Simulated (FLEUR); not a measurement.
System: Co, space group P-3m1 (No. 164).

Starting cell:
```xyz
2
Lattice="2.4874 0.0000 0.0000 -1.2437 2.1541 0.0000 0.0000 0.0000 4.0633" Properties=species:S:1:pos:R:3 pbc="T T T"
Co    0.0000    1.4361    3.0074
Co    1.2437    0.7180    1.0559
```

Calculation (FLEUR MaX-R8.1 (later development tree)): all-electron LAPW DFT, collinear spins; energies at scaled volumes of the given cell, shape and fractions fixed, counted from the fit's minimum, third-order Birch-Murnaghan fit. Level: r2SCAN, collinear spin.

| setting | value |
| --- | --- |
| k mesh | 12×12×7 |
| occupations | Fermi–Dirac |
| smearing width | 0.05 eV |
| potentials | all electron |
| program settings | basis FLAPW, kmax 4.76 1/bohr |

What does the calculation give for the energy against volume? The volume takes the values 10.23, 10.45, 10.89, 11.32, 11.54 Å³/atom.

A third-order Birch–Murnaghan fit gives V0 = 10.72 Å³/atom, B0 = 227 GPa and B′ = 4.4. The energy is 17.37 meV/atom at volume 10.23 Å³/atom and 38.49 meV/atom at 11.54 Å³/atom; the lowest computed point is at volume 10.89 Å³/atom (1.65 meV/atom), and no other minimum shows.

| volume (Å³/atom) | energy (meV/atom) |
| --- | --- |
| 10.23 | 17.37 |
| 10.45 | 5.22 |
| 10.89 | 1.65 |
| 11.32 | 21.42 |
| 11.54 | 38.49 |

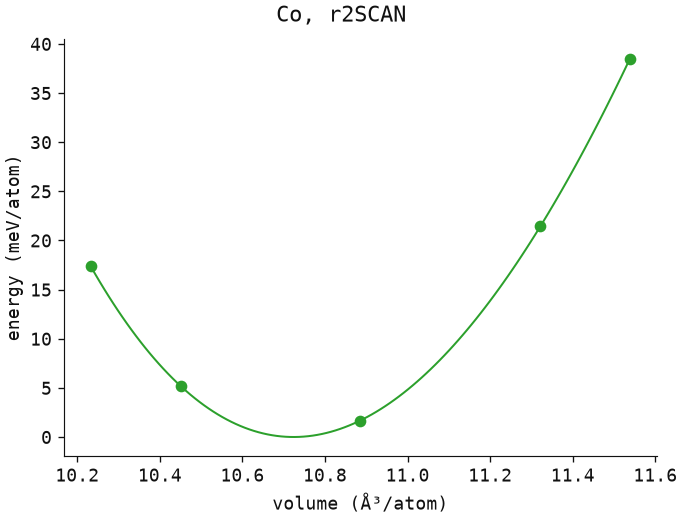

Limits of the calculation: shape and atomic fractions are frozen while scaling, which makes layered, chain and framework solids too stiff.
